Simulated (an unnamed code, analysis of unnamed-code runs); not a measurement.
# C (Fd-3m): N3V, q = 0, part 2 of 2

Wanted: the geometry of N3V at charge 0 in C (Fd-3m), and the states that it brings. We take a cell of 128 host atoms with 1 site emptied and 3 N put on sites of the host.

unnamed code; plane-wave PAW DFT, PBEsol; relaxation and single points of a defect supercell.

So far: Set-up; Relaxing the atoms, PBEsol.

**3. Single point on the relaxed structure**

Level of this step: plane-wave PAW DFT, PBEsol; single point of a neutral defect supercell on the structure relaxed with PBEsol (unnamed code).

Defect states can disperse in a cell of this size, so the energy is taken again at a 2×2×2 shifted mesh, on the relaxed structure. This run also reports how far each state near the gap is spread, and the spin density at the nuclei.

The sampling is now a 2×2×2 shifted mesh.

Contents of q0_M1.point/input.yaml:

```yaml
crystal:
  checkpoint: "../q0_M1.relax_smeared.run"
  host: checkpoint
basis:
  ecutwfc: 420
  xc_grid: 2
hamiltonian:
  xc: pbesol
kpoints:
  mp_grid: { grid: [2, 2, 2], shift: [0.5, 0.5, 0.5] }
magnetization:
  spin_polarized: true
  initial_magnetization: 1
  spin_locking: { lock_magnetization: hard }
scf:
  occupations: { method: fermi_dirac, width: 0.01 }
  max_iter: 80
output:
  forces: true
  eigenvalues: true
  charged_corrections:
    epsilon: 5.87
    static_epsilon: 5.87
    defect_position: [0.5, 0.5, 0.5]
  eigenstates: { localisation: true }
  populations: true
  efg: {}
  band_densities: [{ bands: [v1, v1] }, { bands: [c1, c1] }]
  write_density: true
  write_potential: true
  volumetric_format: npy
checkpoint:
  read: "../q0_M1.relax_smeared.run"
  write: "../q0_M1.point.run"
  compress: false
  write_wavefunctions: false
  write_every: 100000
```

Run with:

```
$ dft run input.yaml --threads 4 --pin off --max-ram 14131MiB --backend cpu --events-out ev --progress --plain --runs-dir out
```

Numbers of over 12 decimals in the logs are rounded to 6 here.

The program printed:

```text
[...]
Warning: at least one further symmetry operation maps every atom of the structure, as the run holds it, onto an atom to within 1.31e-5 (fractional), and is not used: to satisfy it, and what else the atoms miss by up to 2.00e-5, twice [...]
crystal.checkpoint: the structure is that of <dir>, a `relax` run, at its step 5: its result, under pbesol at a charge of 0 e; 127 atoms read, 0 with a starting moment; crystal.structure_sha256 for this input is
[...]
Crystal: 127 atoms, lattice volume = 718.125 Å³
Basis set: ecut = 420 eV, 14163 PW (Γ), exchange–correlation on 144×144×144 points (8 copies of the dense FFT grid, shifted against one another)
Bands: 383, of which v1, the nominal top of the filled ones, is band 256 counted from 1 (255 counted from 0)
Symmetry: 1 space group operations
[...]
k-points: 4 of 8 (time reversal used)
[...]
Starting moments: Σ|m| = 1 μB on 127 of 127 sites; this step starts from the density that it was given
[...]
iter 1 solved again at ethr=1.08e-5 eV; its pass at ethr=3.10e-3 eV (dr2=5.52e-2 eV) is discarded
[...]
SCF iter   7: F=-31718.026332 eV  HF=-31718.026332 eV  |F-HF|=1.28e-9  |Δ(HF+E_count)|=   2.28e-8  Δρ=5.50e-7 (↑5.50e-7 ↓4.81e-7)  dr2=4.69e-9  dr2_m=1.91e-10  M=1.000 μB ∫|m|=1.123 μB  ethr=1.40e-11  ⟨swp⟩=7.5  Hψ=14445  notcnv=0
SCF 1 converged in 7 iterations: F = -31718.026332 eV  dr2 = 4.69e-9
[...]
SCF converged after 7 iterations
Stability checked in part: among states of this total moment the steps that led to this state did not find it unstable. No probe was made; neither looks for a lower state of another moment (fixed_total_moment; see scf.lower_state_search)
Magnetization: 1.0000 μB (256.0000 up, 255.0000 down)
Absolute magnetization: 1.1235 μB (∫|ρ↑−ρ↓|, with the PAW one-centre terms)
[...]
Per-site moments (μB) at R_I (Å): [(-5.705497619792416e-5, 0.634909), (0.00016445, 0.634732), (1.9524214953500032e-5, 0.634572), [... 124 left out ...]
Free energy (F): -31718.026332 eV
[...]
Internal energy: -31718.026332 eV  (E = F + TS)
E sigma→0 (E₀):  -31718.026332 eV
Fermi energy:    14.910966 (↑ 15.975866, ↓ 14.579446) eV
[...]
--- Forces (eV/Å), atoms counted from 1 ---
  atom   1  C      0.00123418     0.00120970     0.00084059
  atom   2  C      0.00348365     0.00289042     0.00188980
  [... 50 atoms left out ...]
  atom  53  C     -0.01942935    -0.02777981    -0.02980406
  atom  54  N     -0.21258475     0.22420593     0.22386424
  [... 22 atoms left out ...]
  atom  77  C     -0.02713566    -0.01745260    -0.02745231
  atom  78  N      0.22423392    -0.21409674     0.22364900
  [... 4 atoms left out ...]
  atom  83  C     -0.02746252    -0.02736708    -0.01609841
  atom  84  N      0.22409839     0.22208461    -0.21449998
  atom  85  C     -0.15453063    -0.15673042    -0.15564309
  atom  86  C      0.04104142     0.04102210    -0.01975764
  [... 5 atoms left out ...]
  atom  92  C      0.04084582    -0.01961062     0.04116947
  [... 23 atoms left out ...]
  atom 116  C     -0.02046480     0.04068252     0.04175762
  [... 11 atoms left out ...]
  max |Σ_I F_I| component: 4.08e-6 eV/Å
--- PAW observables at the nuclei: V_zz in 10²¹ V/m², potentials from the cell's mean, atoms counted from 1 ---
  [... 104 lines on atoms farther from the defect left out ...]
  atom  53  C  V_zz =    +1.675651   η = 0.0178   by run symmetry: allowed
            electrostatic potential = -418.271424 V   contact ρ = 859.144576 e/Å³   contact ρ_s (e/Å³): all electrons +0.014884, valence +0.018570
  atom  54  N  V_zz =   -13.125700   η = 0.0083   by run symmetry: allowed
[...]
atom  77  C  V_zz =    +1.676367   η = 0.0176   by run symmetry: allowed
[...]
atom  78  N  V_zz =   -13.126330   η = 0.0083   by run symmetry: allowed
[...]
atom  83  C  V_zz =    +1.676665   η = 0.0176   by run symmetry: allowed
[...]
atom  84  N  V_zz =   -13.125897   η = 0.0084   by run symmetry: allowed
[...]
atom  85  C  V_zz =    -0.423622   η = 0.0005   by run symmetry: allowed
[...]
atom  86  C  V_zz =    -0.705021   η = 0.5387   by run symmetry: allowed
[...]
atom  92  C  V_zz =    -0.705109   η = 0.5388   by run symmetry: allowed
[...]
atom 116  C  V_zz =    -0.704971   η = 0.5386   by run symmetry: allowed
[...]
--- Band table (eV; the first three rows and the last of 8) ---
[...]
[... further k-points left out ...]
--- Löwdin populations: 127 sites ---
  site symbol       q [e]    m [muB]
     0      C      3.9868    -0.0001
     1      C      3.9876     0.0003
  [... 50 atoms left out ...]
    52      C      3.8925     0.0029
    53      N      5.1838     0.0246
  [... 22 atoms left out ...]
    76      C      3.8925     0.0029
    77      N      5.1837     0.0246
  [... 4 atoms left out ...]
    82      C      3.8925     0.0029
    83      N      5.1838     0.0246
    84      C      4.0231     0.7364
    85      C      3.9816    -0.0234
  [... 5 atoms left out ...]
    91      C      3.9816    -0.0234
  [... 23 atoms left out ...]
   115      C      3.9816    -0.0234
  [... 11 atoms left out ...]
  spilling = 0.003489 (of n_electrons = 511.000000)
--- Band densities, each state counted as filled ---
  window                                       electrons  max residual (eV)  cut levels
  bands: [v1, v1]                    1.000000 + 1.000000             3.6e-4           0
  bands: [c1, c1]                    1.000000 + 1.000000             2.2e-4           0
```

Elapsed: 4.8 min, on 4 threads of Arm Neoverse V1, shared host; peak memory 5.5 GiB; 17 min of CPU time.

Under PBEsol at a 2×2×2 shifted mesh the largest force component on this structure is 0.22 eV/Å, so it isn't at rest in these settings.

From eigenstates.tsv, first k-point; energies on the run's zero. The participation number counts the atoms that a state is spread over, of 127; bands count from 0.

| spin | band | energy (eV) | occupation | participation | largest share on | share |
| --- | --- | --- | --- | --- | --- | --- |
| down | 249 | 11.943 | 1.00 | 106.1 | C4 | 0.02 |
| down | 250 | 12.412 | 1.00 | 115.0 | C85 | 0.01 |
| down | 251 | 12.730 | 1.00 | 59.5 | N54 | 0.09 |
| down | 252 | 12.731 | 1.00 | 59.5 | N84 | 0.08 |
| down | 253 | 13.635 | 1.00 | 12.0 | N54 | 0.24 |
| down | 254 | 13.635 | 1.00 | 12.0 | N78 | 0.24 |
| down | 255 | 15.517 | 0.00 | 3.7 | C85 | 0.51 |
| down | 256 | 17.778 | 0.00 | 114.8 | C77 | 0.01 |
| down | 257 | 17.844 | 0.00 | 119.0 | C53 | 0.01 |
| down | 258 | 17.844 | 0.00 | 119.0 | C83 | 0.01 |
| down | 259 | 17.893 | 0.00 | 120.7 | C41 | 0.01 |
| up | 250 | 12.361 | 1.00 | 106.6 | C85 | 0.03 |
| up | 251 | 12.713 | 1.00 | 56.5 | N54 | 0.09 |
| up | 252 | 12.713 | 1.00 | 56.5 | N84 | 0.09 |
| up | 253 | 13.598 | 1.00 | 12.7 | N54 | 0.23 |
| up | 254 | 13.598 | 1.00 | 12.7 | N78 | 0.23 |
| up | 255 | 14.206 | 1.00 | 4.4 | C85 | 0.46 |
| up | 256 | 17.760 | 0.00 | 115.1 | C77 | 0.01 |
| up | 257 | 17.839 | 0.00 | 119.3 | C53 | 0.01 |
| up | 258 | 17.839 | 0.00 | 119.3 | C83 | 0.01 |
| up | 259 | 17.888 | 0.00 | 120.7 | C41 | 0.01 |
| up | 260 | 17.888 | 0.00 | 120.7 | C11 | 0.01 |

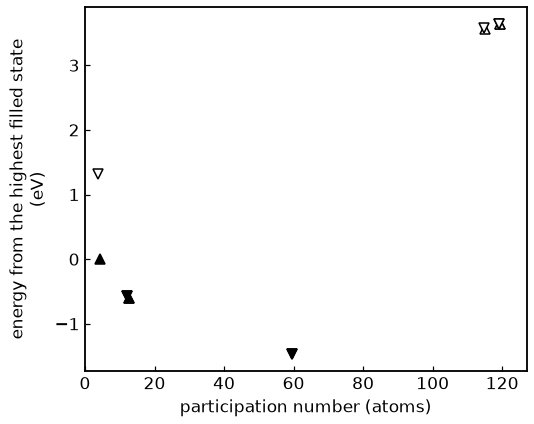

States next to the filling edge at the first k-point: energy against spread. Filled marks are occupied, open marks empty; triangles up and down are the spins.

Under PBEsol at the first k-point of a 2×2×2 shifted mesh, the highest filled state is spin up, spread over 4 of 127 atoms, and the lowest empty one, 1.31 eV above it, is spin down, spread over 4 of 127 atoms.

Valence electrons by atom (Löwdin), nearest atoms first, with the excess over far atoms of the same element, which can also hold differences between inequivalent host sites (the log counts sites from 0):

| atom | distance from the centre (Å) | electrons | excess |
| --- | --- | --- | --- |
| N78 | 1.66 | 5.184 | - |
| N84 | 1.66 | 5.184 | - |
| N54 | 1.67 | 5.184 | - |
| C85 | 1.68 | 4.023 | 0.036 |
| C77 | 2.49 | 3.892 | -0.095 |
| C83 | 2.49 | 3.892 | -0.095 |
| C53 | 2.49 | 3.892 | -0.095 |
| C116 | 2.49 | 3.982 | -0.006 |

The largest moments in the atoms' spheres: C85 0.31, C93 0.03, C117 0.03, C87 0.03, N84 0.02, N54 0.02 μB.

Contact couplings A = (2/3) μ0 ge μB gN μN ρs / (2S h), for each element's most abundant magnetic isotope:

| atom | isotope | distance from the centre (Å) | contact spin density (e/Å³) | A (MHz) |
| --- | --- | --- | --- | --- |
| C85 | 13C | 1.68 | 1.08 | 180.0 |
| C117 | 13C | 3.88 | 0.211 | 35.2 |
| C87 | 13C | 3.88 | 0.211 | 35.2 |
| C93 | 13C | 3.88 | 0.211 | 35.2 |
| C116 | 13C | 2.49 | -0.0972 | -16.2 |
| C86 | 13C | 2.50 | -0.0972 | -16.2 |
| C92 | 13C | 2.50 | -0.0972 | -16.2 |
| N84 | 14N | 1.66 | 0.164 | 7.9 |
| N54 | 14N | 1.67 | 0.164 | 7.9 |
| N78 | 14N | 1.66 | 0.164 | 7.9 |

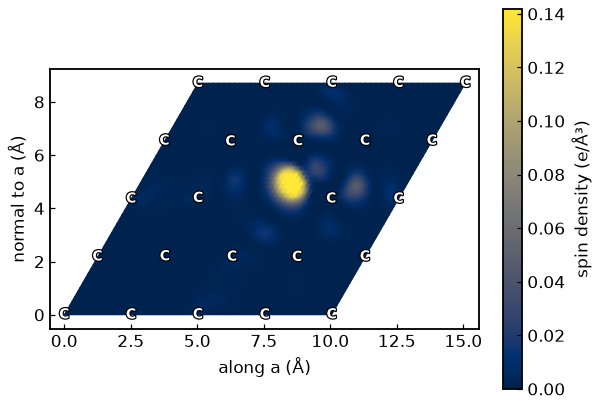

Spin density in the ac plane at fractional y = 0.500, through the centre, with atoms of C within 0.45 Å of it.

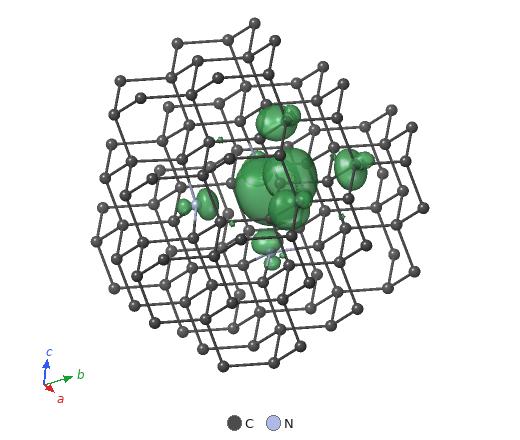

Surface of spin density = 0.016 e/Å³, which holds about 70 % of the integral of its size. Atoms within 5.5 Å of the centre are drawn.

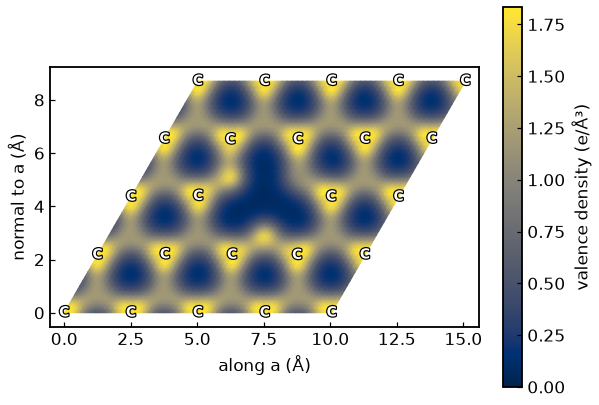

Valence density in the ac plane at fractional y = 0.500, through the centre, with atoms of C within 0.45 Å of it. It is the smooth field of the valence electrons, not physical close to the nuclei.

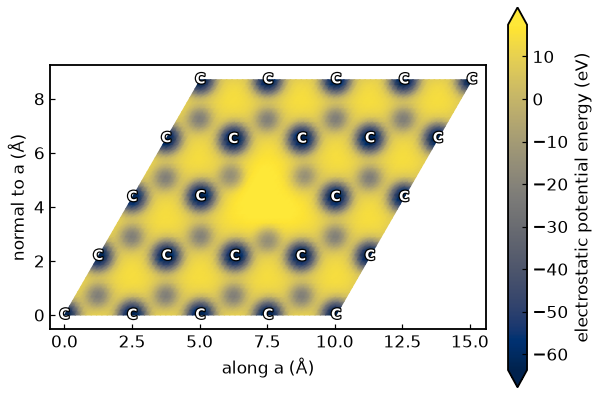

Electrostatic potential energy in the ac plane at fractional y = 0.500, through the centre, with atoms of C within 0.45 Å of it. With pseudopotentials it is smooth inside the atoms' cores, unlike the true potential.

**4. Results**

| Property | Result |
| --- | --- |
| charge | 0 |
| total moment | 1.00 μB, locked in the input |
| energy gained in the first finished relaxation of this state as set up | 8.81 eV, from the randomly displaced start |
| largest displacement from the ideal sites | 0.14 Å |
| atoms nearest to the centre | N 1.66, N 1.66, N 1.67, C 1.68, C 2.49, C 2.49, C 2.49, C 2.49, C 2.50, C 2.50, C 2.51, C 2.51, C 2.51, C 2.51 Å |
| highest filled state at the first k-point | spin up, spread over 4 of 127 atoms |
| lowest empty state at the first k-point | 1.31 eV above it, spin down, spread over 4 of 127 atoms |

**Reading.** At charge 0 the cell relaxes by 8.81 eV from its start (a figure that depends in part on that start) in its first finished relaxation; after the last one (PBEsol) atoms stand up to 0.14 Å from the ideal sites; at the first k-point the highest filled state is spread over 4 of 127 atoms and the lowest empty one lies 1.31 eV above it. place-levels (PBEsol) holds charge 0 at 1 μB. The energy fell by 8.809 eV from the randomly displaced start; against the sites as typed, C85 ends farthest off, by 0.14 Å. Keep in mind: PBEsol makes the gap too small and tends to spread out bound carriers; force components of up to 0.22 eV/Å remain in a run at the final settings.

[Logs are printed without paths, hosts, clocks, repeated set-up lines and the standing remarks that a program may print on its own settings, such as how far it seeks lower states.]

[Hosts, paths, dates, database ids (printed as entryN), source tags and the programs' standing remarks are cut or masked in the printed files.]

[A defect's name tells the site on which it was built; relaxed atoms can leave that site.]

[For some hosts the program warned that the k-mesh of the response run may be too coarse for force constants and the static dielectric constant; such warnings are not shown here.]
